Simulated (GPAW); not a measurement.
Consider P (Cmce).

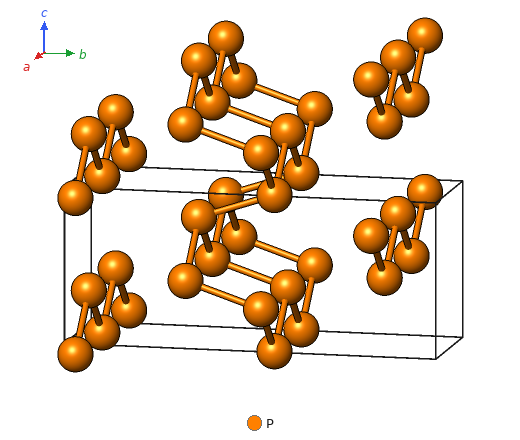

The structure (phosphorus orange). 2×1×2 conventional cells are drawn. Some periodic images of atoms are drawn too.

```xyz
4
Lattice="1.6582 -5.2420 0.0000 1.6582 5.2420 0.0000 0.0000 0.0000 4.3793" Properties=species:S:1:pos:R:3 pbc="T T T"
P     1.6582    1.0654    1.8363
P     1.6582    4.1766    4.0260
P     1.6582   -1.0654    2.5430
P     1.6582   -4.1766    0.3533
```

Absorber: atom 1, with 2 P at 2.22 Å and 1 P at 2.24 Å (distorted pyramidal, site symmetry m). Method: GPAW, PBE, excited-electron core hole (neutral cell), 8-atom cell with 5.5 Å between holes, 5×5×5 k points, dipole transitions, Gaussian full width 0.9 eV up to 4 eV, rising linearly to 3.5 eV at 25 eV.

**Question.** What does the P K edge look like?

Main maxima up to 24 eV above the zero (height): 1.0 eV (2.85), 5.7 eV (0.85) and 10.8 eV (0.91). A K edge sees empty p states on the absorber. The total-energy difference is 2156.57 eV. One term is added: -15.96 eV, since the hole is spin-paired here and a spin-polarised one costs that much less in the free atom (computed apart). The photon energy is then 2140.61 eV. The functional leaves an error of a few eV in such absolute values.

The P K spectrum (energy from the lowest empty level; intensity scaled to a mean of 1 over the first 20 eV; polarised curves are means over the symmetry-equivalent atoms):

| E (eV) | isotropic | ε ∥ x | ε ∥ y | ε ∥ z |
| --- | --- | --- | --- | --- |
| -2.0 | 0.00 | 0.00 | 0.00 | 0.00 |
| -0.5 | 0.21 | 0.25 | 0.18 | 0.21 |
| 1.0 | 2.85 | 3.34 | 2.36 | 2.84 |
| 2.5 | 1.35 | 1.34 | 1.35 | 1.35 |
| 4.0 | 0.82 | 0.89 | 0.87 | 0.70 |
| 5.5 | 0.82 | 0.78 | 0.78 | 0.91 |
| 7.0 | 0.67 | 0.58 | 0.76 | 0.66 |
| 8.5 | 0.67 | 0.73 | 0.66 | 0.63 |
| 10.0 | 0.85 | 0.79 | 0.90 | 0.87 |
| 11.5 | 0.88 | 0.88 | 0.93 | 0.83 |
| 13.0 | 0.83 | 0.86 | 0.82 | 0.81 |
| 14.5 | 0.86 | 0.90 | 0.74 | 0.94 |
| 16.0 | 0.87 | 0.88 | 0.77 | 0.97 |
| 17.5 | 0.85 | 0.87 | 0.87 | 0.81 |
| 19.0 | 0.80 | 0.82 | 0.87 | 0.70 |
| 20.5 | 0.77 | 0.81 | 0.76 | 0.72 |
| 22.0 | 0.73 | 0.76 | 0.68 | 0.75 |
| 23.5 | 0.67 | 0.66 | 0.62 | 0.72 |
| 25.0 | 0.63 | 0.62 | 0.57 | 0.71 |
| 26.5 | 0.61 | 0.60 | 0.54 | 0.67 |
| 28.0 | 0.56 | 0.57 | 0.53 | 0.57 |

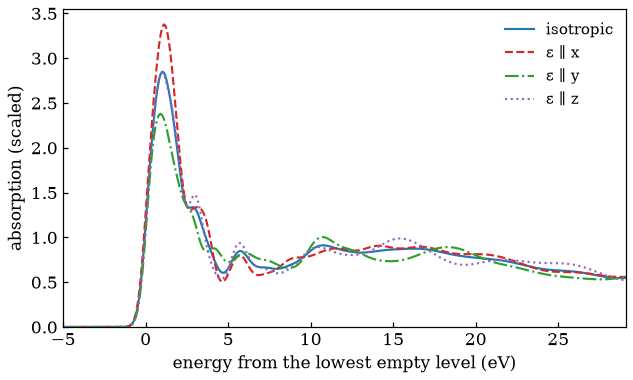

The P K edge.

The unit cell's mesh shows no gap over 0.35 eV. That is right for a metallic compound; for a small-gap or correlated insulator it would be the fault of the functional or of the assumed magnetic order, and the hole would be screened too well. The holes are only 5.5 Å apart, so the shape is probably not converged with cell size; no larger cell was run here. The mesh is coarse (0.25 Å⁻¹ between points), so small maxima may be mesh ripples. Lifetime broadening is put in by hand, and intensities beyond about 20 eV depend on it and on the partial waves; weight that the partial waves miss at high energy is lost. The structure is a published determination, not relaxed.

Measured cost of the runs behind these results (GPAW, PBE, P, cutoff 430 eV), all on 4 MPI ranks of Intel Xeon Platinum 8488C (Sapphire Rapids), shared host:

| run | atoms | k-mesh | spectrum's k-mesh | empty bands | core hole | wall time |
| --- | --- | --- | --- | --- | --- | --- |
| SCF | 4 | 8×8×6 | – | – | – | 15 s |
| core-level spectrum | 8 | 4×4×4 | 5×5×5 | 94 | XCH | 73 s |

[Banner, clock and machine lines of the logs are left out without a mark of their own.]

[Logs are printed without paths, hosts, clocks, repeated set-up lines and the standing remarks that a program may print on its own settings, such as how far it seeks lower states.]

[Hosts, paths, dates, database ids (printed as entryN), source tags and the programs' standing remarks are cut or masked in the printed files.]

[Lists of maxima count a maximum above −3 eV only where it reaches 4 % of the highest in the window and stands out from its surroundings by 2 % of it (1.5 % where it reaches 55 %); shoulders and weaker maxima are passed over, and of the rest the first, up to two pre-edge ones and the few strongest are named.]
